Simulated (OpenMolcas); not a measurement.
**Ti²⁺: multiconfigurational calculation**

System: Ti²⁺, among 2 point charges of −3 e at 1.88 Å, linear (D∞h), whose field is part of the energies.
Method: state-averaged CASSCF, active space 2 electrons in the shell 3d, basis ANO-RCC-VDZP, DKH2 scalar Hamiltonian, spin-orbit coupling by RASSI with atomic mean-field integrals (OpenMolcas).

Input:
```
&GATEWAY
Coord
1

Ti 0.0 0.0 0.0
Basis=ANO-RCC-VDZP
Group=XYZ
NoMove
AngMom=0.0 0.0 0.0
AMFI
XField
1 Angstrom 0
0.000000 0.000000 1.880000 -3.000000
&SEWARD
&RASSCF
FileOrb=start.orb
Symmetry=1
Spin=3
nActEl=2 0 0
Inactive=3 6
Ras2=5 0
CIRoot=10 10 1
SDav=10
CIMx=300
Iter=120 100
PrWF=0.3
OrbListing=Nothing
MaxOrb=0
SupSym
1
10 4 5 6 7 8 11 12 13 14 15
0
>>> COPY $Project.JobIph JOB001
&RASSCF
FileOrb=start.orb
Symmetry=1
Spin=1
nActEl=2 0 0
Inactive=3 6
Ras2=5 0
CIRoot=15 15 1
SDav=15
CIMx=300
Iter=120 100
PrWF=0.3
OrbListing=Nothing
MaxOrb=0
SupSym
1
10 4 5 6 7 8 11 12 13 14 15
0
>>> COPY $Project.JobIph JOB002
&RASSI
NrOfJobIphs=2 10 15
1 2 3 4 5 6 7 8 9 10
1 2 3 4 5 6 7 8 9 10 11 12 13 14 15
IphNames
JOB001
JOB002
EJob
SpinOrbit
DIPRint=1.0
SOCoupling=1000.0
Subsets=2
Property=9
'ANGMOM' 1 'ANGMOM' 2 'ANGMOM' 3 'MLTPL  1' 1 'MLTPL  1' 2 'MLTPL  1' 3
'AMFI' 1 'AMFI' 2 'AMFI' 3
SOProperty=3
'ANGMOM' 1 'ANGMOM' 2 'ANGMOM' 3
```

The file start.orb holds starting orbitals from an earlier step. A driver script formed the levels outside the program, from RASSI's spin-orbit matrix and the active-space energies, averaged over the components of each term or state.

Hardware: 1 thread of Arm Neoverse V1, 24 GiB of memory available, shared host.

Command:
```bash
OMP_NUM_THREADS=1 MOLCAS_MEM=1689 MOLCAS_PROJECT=a pymolcas a.inp > a.log  # once for each step of the input, in one work folder
```

Log (extracts):
```
--- SEWARD ---
Basis set label: TI.ANO-RCC...5S4P2D1F.

      Electronic valence basis set:
      ------------------
      Associated Effective Charge  22.000000 au
      Associated Actual Charge     22.000000 au
      Nuclear Model: Point charge

      Shell  nPrim  nBasis  Cartesian Spherical Contaminant
         s      21       5        X
         p      15       4        X
         d      10       2                 X
         f       6       1                 X
                  Relativistic Douglas-Kroll-Hess integrals:
                    - DKH order of Hamiltonian: 2
                    - DKH order of Properties : 0
                  Atomic mean-field integrals
--- RASSCF ---
Wave function specifications:
      -----------------------------

      Number of closed shell electrons          18
      Number of electrons in active shells       2
      Max number of holes in RAS1 space          0
      Max nr of electrons in RAS3 space          0
      Number of inactive orbitals                9
      Number of active orbitals                  5
      Number of secondary orbitals              20
      Spin quantum number                      1.0
      State symmetry                             1
Orbital specifications:
      -----------------------

      Symmetry species                           1   2
                                                ag  au
      Frozen orbitals                            0   0
      Inactive orbitals                          3   6
      Active orbitals                            5   0
      RAS1 orbitals                              0   0
      RAS2 orbitals                              5   0
      RAS3 orbitals                              0   0
      Secondary orbitals                         7  13
      Deleted orbitals                           0   0
      Number of basis functions                 15  19
      Number of CSFs                            10
      Number of root(s) required                10
      Iter CI   SX   CI       RASSCF       Energy    max ROT     max BLB   max BLB  Level Ln srch  Step   QN
          iter iter root      energy       change     param      element    value   shift minimum  type update
 Nr of preliminary CI iterations:   1
        1   1    6    0  -855.41774884    0.00E+00  -2.03E-01*   6  16 2  2.17E-01*  0.15   0.00    SX    NO
        2   1    6    0  -855.45779764   -4.00E-02*  4.04E-02    5  11 2  4.02E-02*  0.14   0.00    SX    NO
        3   1    6    0  -855.45950883   -1.71E-03* -1.03E-02    6  12 2 -1.63E-02*  0.11   0.00    SX    NO
        4   1    5    0  -855.45963722   -1.28E-04*  5.55E-03    5  11 2  6.62E-03*  0.12   0.00    SX    NO
        5   1    5    0  -855.45966164   -2.44E-05* -1.82E-03    6  12 2 -3.09E-03*  0.12   0.68    QN   YES
        6   1    4    0  -855.45966879   -7.15E-06* -4.64E-05    6  12 2 -1.69E-04*  0.12   1.01    QN   YES
        7   1    4    0  -855.45966881   -1.93E-08* -8.85E-06    6  12 2 -2.94E-05   0.12   1.27    QN   YES
        8   1    2    0  -855.45966881   -1.04E-09  -2.30E-07    6   9 2 -9.19E-07   0.12   1.01    QN   YES
      Convergence after  8 iterations
        9   1    2    0  -855.45966881   -3.41E-13  -2.30E-07    6   9 2 -2.06E-07   0.12   1.01    QN   YES
      Natural orbitals and occupation numbers for root  1
      sym 1:   0.989522   0.010478   0.000000   0.989522   0.010478
      Natural orbitals and occupation numbers for root  2
      sym 1:   0.500000   0.500000   0.000000   0.500000   0.500000
      Natural orbitals and occupation numbers for root  3
      sym 1:   0.500000   0.500000   0.000000   0.500000   0.500000
::    RASSCF root number  1 Total energy:   -855.60919556
::    RASSCF root number  2 Total energy:   -855.53451077
::    RASSCF root number  3 Total energy:   -855.53451077
::    RASSCF root number  4 Total energy:   -855.51690575
::    RASSCF root number  5 Total energy:   -855.51690575
::    RASSCF root number  6 Total energy:   -855.45398086
::    RASSCF root number  7 Total energy:   -855.45398086
::    RASSCF root number  8 Total energy:   -855.40220998
::    RASSCF root number  9 Total energy:   -855.28724389
::    RASSCF root number 10 Total energy:   -855.28724389
--- RASSCF ---
Wave function specifications:
      -----------------------------

      Number of closed shell electrons          18
      Number of electrons in active shells       2
      Max number of holes in RAS1 space          0
      Max nr of electrons in RAS3 space          0
      Number of inactive orbitals                9
      Number of active orbitals                  5
      Number of secondary orbitals              20
      Spin quantum number                      0.0
      State symmetry                             1
Orbital specifications:
      -----------------------

      Symmetry species                           1   2
                                                ag  au
      Frozen orbitals                            0   0
      Inactive orbitals                          3   6
      Active orbitals                            5   0
      RAS1 orbitals                              0   0
      RAS2 orbitals                              5   0
      RAS3 orbitals                              0   0
      Secondary orbitals                         7  13
      Deleted orbitals                           0   0
      Number of basis functions                 15  19
      Number of CSFs                            15
      Number of root(s) required                15
      Iter CI   SX   CI       RASSCF       Energy    max ROT     max BLB   max BLB  Level Ln srch  Step   QN
          iter iter root      energy       change     param      element    value   shift minimum  type update
 Nr of preliminary CI iterations:   1
        1   1    5    0  -855.40400343    0.00E+00  -2.09E-02    6  13 1 -6.27E-03*  0.09   0.00    SX    NO
        2   1    6    0  -855.40463533   -6.32E-04*  1.11E-02    4  10 2 -1.31E-02*  0.07   0.00    SX    NO
        3   1    6    0  -855.40471923   -8.39E-05* -8.14E-03    6  12 2  5.59E-03*  0.08   0.00    SX    NO
        4   1    5    0  -855.40474661   -2.74E-05* -4.95E-03    4  10 2 -4.01E-03*  0.07   0.00    SX    NO
        5   1    5    0  -855.40475717   -1.06E-05*  1.93E-03    6  12 2  2.44E-03*  0.08   0.61    QN   YES
        6   1    4    0  -855.40476425   -7.07E-06*  2.21E-05    6  12 2  1.20E-05   0.07   1.01    QN   YES
        7   1    3    0  -855.40476425   -1.09E-09  -2.50E-06    5   8 2  4.40E-06   0.07   1.12    QN   YES
      Convergence after  7 iterations
        8   1    3    0  -855.40476425   -3.08E-11  -2.50E-06    5   8 2  6.00E-07   0.07   1.12    QN   YES
      Natural orbitals and occupation numbers for root  1
      sym 1:   1.000000  -0.000000   0.000000   1.000000   0.000000
      Natural orbitals and occupation numbers for root  2
      sym 1:   1.000000   0.000000   0.000000   1.000000   0.000000
      Natural orbitals and occupation numbers for root  3
      sym 1:   0.969011   0.025066   0.011846   0.969011   0.025066
::    RASSCF root number  1 Total energy:   -855.58333104
::    RASSCF root number  2 Total energy:   -855.58333104
::    RASSCF root number  3 Total energy:   -855.57077602
::    RASSCF root number  4 Total energy:   -855.48767529
::    RASSCF root number  5 Total energy:   -855.48767529
::    RASSCF root number  6 Total energy:   -855.46682839
::    RASSCF root number  7 Total energy:   -855.46682839
::    RASSCF root number  8 Total energy:   -855.40146878
::    RASSCF root number  9 Total energy:   -855.40146878
::    RASSCF root number 10 Total energy:   -855.34927278
::    RASSCF root number 11 Total energy:   -855.34927278
::    RASSCF root number 12 Total energy:   -855.30055007
::    RASSCF root number 13 Total energy:   -855.25206297
::    RASSCF root number 14 Total energy:   -855.25206297
::    RASSCF root number 15 Total energy:   -855.11885911
--- RASSI ---
SPIN-FREE ENERGIES:
  (Shifted by EMIN (a.u.) =       -855.6091955558)

 SF State       Relative EMIN(au)   Rel lowest level(eV)    D:o, cm**(-1)      L_eff

     1             0.0000000000        0.0000000000              0.0000         1.7
    11             0.0258645171        0.7038093646           5676.6054         4.0
    12             0.0258645171        0.7038093646           5676.6054         4.0
    13             0.0384195321        1.0454487260           8432.1126         1.8
     2             0.0746847834        2.0322764878          16391.4153         3.0
     3             0.0746847834        2.0322764878          16391.4153         3.0
     5             0.0922898027        2.5113334672          20255.2704         2.5
     4             0.0922898027        2.5113334672          20255.2704         2.5
    14             0.1215202623        3.3067347938          26670.6148         2.3
    15             0.1215202623        3.3067347938          26670.6148         2.3
    16             0.1423671704        3.8740080618          31245.9822         4.0
    17             0.1423671704        3.8740080618          31245.9822         4.0
     7             0.1552146973        4.2236070802          34065.6885         3.0
     6             0.1552146973        4.2236070802          34065.6885         3.0
     8             0.2069855720        5.6323643477          45428.0821         2.5
    18             0.2077267793        5.6525336250          45590.7583         2.5
    19             0.2077267793        5.6525336250          45590.7583         2.5
    20             0.2599227792        7.0728591399          57046.4562         3.6
    21             0.2599227792        7.0728591399          57046.4562         3.6
    22             0.3086454810        8.3986713961          67739.8532         2.9
     9             0.3219516684        8.7607512003          70660.2237         1.7
    10             0.3219516684        8.7607512003          70660.2237         1.7
    23             0.3571325828        9.7180726520          78381.5420         3.8
    24             0.3571325828        9.7180726520          78381.5420         3.8
    25             0.4903364430       13.3427343397         107616.4101         2.5
     Dipole printing threshold changed to   1.00000000E+00
Eigenvalues of complex Hamiltonian:
   -----------------------------------
  (Shifted by EMIN (a.u.) =       -855.6091955558)

 SO State       Relative EMIN(au)   Rel lowest level(eV)    D:o, cm**(-1)     J-value

     1            -0.0000207729        0.0000000000              0.0000         2.1
     2            -0.0000023193        0.0005021505              4.0501         1.9
     3            -0.0000023193        0.0005021505              4.0501         1.9
     4             0.0258599032        0.7042490758           5680.1519         1.5
     5             0.0258599032        0.7042490758           5680.1519         1.5
     6             0.0384338553        1.0464037432           8439.8154         1.8
     7             0.0739729541        2.0134718873          16239.7460         1.5
     8             0.0739729541        2.0134718873          16239.7460         1.5
     9             0.0746808106        2.0327336420          16395.1025         1.8
    10             0.0746808106        2.0327336420          16395.1025         1.8
    11             0.0753938389        2.0521361308          16551.5941         1.5
    12             0.0753938389        2.0521361308          16551.5941         1.5
    13             0.0921471358        2.5080165630          20228.5178         2.5
    14             0.0921500851        2.5080968200          20229.1651         2.5
    15             0.0922684001        2.5113163346          20255.1322         2.7
    16             0.0922684001        2.5113163346          20255.1322         2.7
    17             0.0924249534        2.5155763672          20289.4917         2.5
    18             0.0924249534        2.5155763672          20289.4917         2.5
    19             0.1215266414        3.3074736379          26676.5739         2.1
    20             0.1215266414        3.3074736379          26676.5739         2.1
    21             0.1423458085        3.8739920359          31245.8530         2.8
    22             0.1423458085        3.8739920359          31245.8530         2.8
    23             0.1548055591        4.2130391217          33980.4521         2.5
    24             0.1548055591        4.2130391217          33980.4521         2.5
    25             0.1552202308        4.2243229132          34071.4621         2.7
    26             0.1552202308        4.2243229132          34071.4621         2.7
    27             0.1556625168        4.2363581303          34168.5326         2.5
    28             0.1556625168        4.2363581303          34168.5326         2.5
    29             0.2069805561        5.6327931194          45431.5404         2.8
    30             0.2069845293        5.6329012339          45432.4124         2.7
    31             0.2069845293        5.6329012339          45432.4124         2.7
    32             0.2077318088        5.6532357455          45596.4213         1.7
    33             0.2077318088        5.6532357455          45596.4213         1.7
    34             0.2599174845        7.0732803237          57049.8532         3.1
    35             0.2599174845        7.0732803237          57049.8532         3.1
    36             0.3086226956        8.3986166342          67739.4115         2.9
    37             0.3216718505        8.7537022293          70603.3699         1.7
    38             0.3216945900        8.7543210014          70608.3607         1.7
    39             0.3219522523        8.7613323520          70664.9110         2.0
    40             0.3219522523        8.7613323520          70664.9110         2.0
    41             0.3222411218        8.7691928908          70728.3106         1.7
Weights of the five most important spin-orbit-free states for each spin-orbit state.

 SO State  Total energy (au)           Spin-free states, spin, and weights
 -------------------------------------------------------------------------------------------------------
    1        -0.000021       1 1.0  0.9995   13 0.0  0.0005    5 1.0  0.0000    4 1.0  0.0000   22 0.0  0.0000
    2        -0.000002       1 1.0  1.0000    5 1.0  0.0000    4 1.0  0.0000   14 0.0  0.0000   15 0.0  0.0000
    3        -0.000002       1 1.0  1.0000    4 1.0  0.0000    5 1.0  0.0000   15 0.0  0.0000   14 0.0  0.0000
    4         0.025860      12 0.0  0.9999    3 1.0  0.0000    2 1.0  0.0000   11 0.0  0.0000    4 1.0  0.0000
    5         0.025860      11 0.0  0.9999    3 1.0  0.0000    2 1.0  0.0000   12 0.0  0.0000    1 1.0  0.0000
    6         0.038434      13 0.0  0.9995    1 1.0  0.0005    5 1.0  0.0000    4 1.0  0.0000   10 1.0  0.0000
    7         0.073973       3 1.0  0.5000    2 1.0  0.5000    7 1.0  0.0000    6 1.0  0.0000   19 0.0  0.0000
    8         0.073973       3 1.0  0.5000    2 1.0  0.5000    6 1.0  0.0000    7 1.0  0.0000   18 0.0  0.0000
    9         0.074681       3 1.0  1.0000    7 1.0  0.0000    6 1.0  0.0000   17 0.0  0.0000   16 0.0  0.0000
   10         0.074681       2 1.0  1.0000    6 1.0  0.0000    7 1.0  0.0000   16 0.0  0.0000   17 0.0  0.0000
   11         0.075394       3 1.0  0.5000    2 1.0  0.5000   12 0.0  0.0000   11 0.0  0.0000   25 0.0  0.0000
   12         0.075394       3 1.0  0.5000    2 1.0  0.5000   11 0.0  0.0000   12 0.0  0.0000   25 0.0  0.0000
```

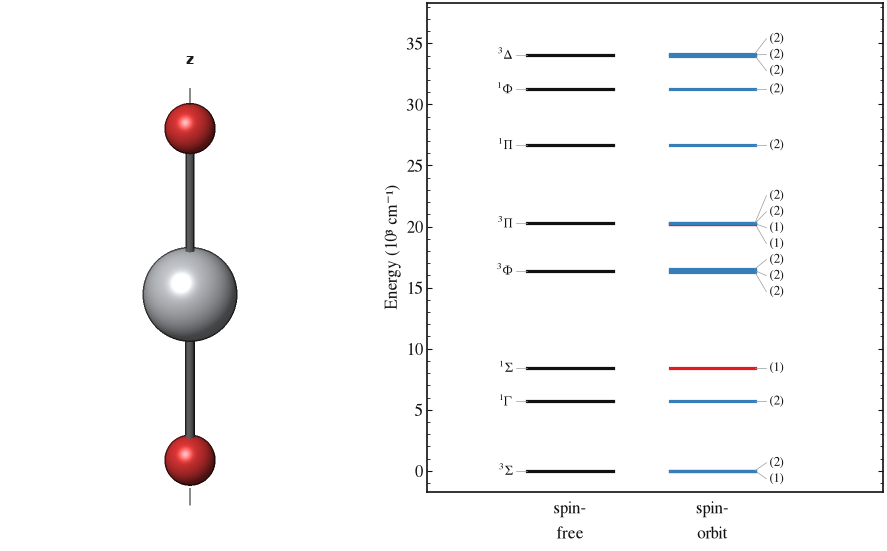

Ti²⁺ (3d²) among 2 point charges of −3 e at 1.88 Å, arranged as: linear (D∞h), with its levels. Labels give the representation in O, Td, D4 or D3 as the site allows (double group for half-integer spin) where it could be assigned and, in brackets, the degeneracy; spin-free states, where drawn, share the zero of the spin-orbit levels. The ground level is non-degenerate, 100 % from states of spin multiplicity 3. The next level lies at 4.1 cm⁻¹. The lowest spin-free state is ³Σ; of the same spin there follow at 16,400 cm⁻¹ (³Φ), 20,300 cm⁻¹ (³Π) and 34,100 cm⁻¹ (³Δ) above it.

Summary:

```
                                 quantity               value
                                  outcome           converged
      energy of the lowest spin-free term  −855.60920 hartree
    energy of the lowest spin-orbit level  −855.60922 hartree
largest spread among components of a term            0.0 cm⁻¹
                                wall time                 5 s
```

Notes:

Without dynamic correlation the splittings between terms come out too large, often by 20 to 50 %. To bear in mind: point charges lack covalency, field too small at true ligand charges.
